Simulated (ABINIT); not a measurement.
Two runs on LiNbO3 (R3c).

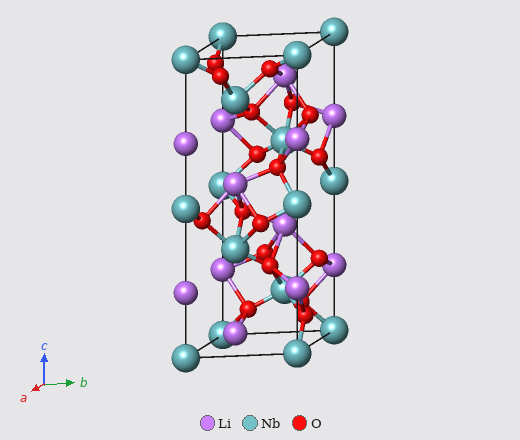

The structure (lithium purple, niobium teal, oxygen red). Bonds to atoms that aren't drawn are left out. Some periodic images of atoms are drawn too.

The structure is trigonal, space group R3c (No. 161). The conventional cell has a = 5.152 Å, b = 5.152 Å, c = 13.869 Å, α = 90.00°, β = 90.00°, γ = 120.00°. Nearest to Li lie 6 O at 2.07 to 2.24 Å. Nearest to Nb lie 6 O at 1.88 to 2.13 Å. Nearest to O lie 2 Nb at 1.88 to 2.13 Å and 2 Li at 2.07 to 2.24 Å. Farther neighbours and most contacts between anions are not listed.

```cif
data_structure
_symmetry_space_group_name_H-M 'P 1'
_symmetry_Int_Tables_number 1
_cell_length_a 5.4971
_cell_length_b 5.4971
_cell_length_c 5.4971
_cell_angle_alpha 55.883
_cell_angle_beta 55.883
_cell_angle_gamma 55.883
_cell_volume 106.25
loop_
_atom_site_label
_atom_site_type_symbol
_atom_site_fract_x
_atom_site_fract_y
_atom_site_fract_z
_atom_site_occupancy
Li1 Li 0.28150 0.28150 0.28150 1
Li2 Li 0.78150 0.78150 0.78150 1
Nb3 Nb 0.00006 0.00006 0.00006 1
Nb4 Nb 0.50006 0.50006 0.50006 1
O5 O 0.11231 0.35836 0.71959 1
O6 O 0.71959 0.11231 0.35836 1
O7 O 0.35836 0.71959 0.11231 1
O8 O 0.21959 0.85836 0.61231 1
O9 O 0.85836 0.61231 0.21959 1
O10 O 0.61231 0.21959 0.85836 1
```

The cell and positions come from the Crystallography Open Database and are kept as given unless a step says otherwise.

The first (ABINIT, G0W0 on LDA, norm-conserving files, 2×2×2 mesh, 200 bands, screening to 106.1 eV, Godby-Needs plasmon pole) moved the gap on the mesh from 3.56 eV to 5.22 eV.

What gap does the second give (ABINIT, G0W0 on LDA, norm-conserving files, 2×2×2 mesh, 200 bands, screening to 106.1 eV, contour deformation)?

5.18 eV, that is −0.04 eV from the first. These two treatments agree here; that need not hold for other pole counts or grids.

The 2×2×2 mesh is coarse for this cell, which bears on the long-range parts of exchange and screening.

The many-body steps are scalar-relativistic: spin-orbit coupling is not in them.

Measured cost of this study's runs, whether or not they are used above (ABINIT, LDA, LiNbO3, 10 atoms, cutoff 37 Ha), all on 4 MPI ranks of Arm Neoverse V1, shared host:

| run | k-mesh | bands | screening cutoff | frequencies | wall time |
| --- | --- | --- | --- | --- | --- |
| SCF | 4×4×4 | – | – | – | 1.7 min |
| states at fixed density | 2×2×2 | 220 | – | – | 97 s |
| screening | 2×2×2 | 200 | 3.9 Ha | plasmon pole | 86 s |
| G0W0 self-energy | 2×2×2 | 200 | 3.9 Ha | plasmon pole | 2 min |
| screening | 2×2×2 | 200 | 3.9 Ha | – | 95 s |
| G0W0 self-energy | 2×2×2 | 200 | 3.9 Ha | contour deformation | 89 s |

Each time is that of one step. Some steps read the files of earlier runs, which need not all be listed here.

[Paths, hosts, dates, memory and timing lines, banners, echoed tables and standing remarks are left out of the program output.]

[Logs are printed without paths, hosts, clocks, repeated set-up lines and the standing remarks that a program may print on its own settings, such as how far it seeks lower states.]

[Runs of the session that timed out or met a known fault of the program may be left out.]

[Hosts, paths, dates, database ids (printed as entryN), source tags and the programs' standing remarks are cut or masked in the printed files.]

[G0W0 gaps are taken among the corrected bands and points alone; a level outside them can change the order at an edge.]

[Where the unnamed code stands beside ABINIT at settings called matched, ABINIT's density can come from a denser mesh and the files from another edition; pairs whose starting gaps differed by over 0.03 eV were left out, so agreement reads better than it is.]
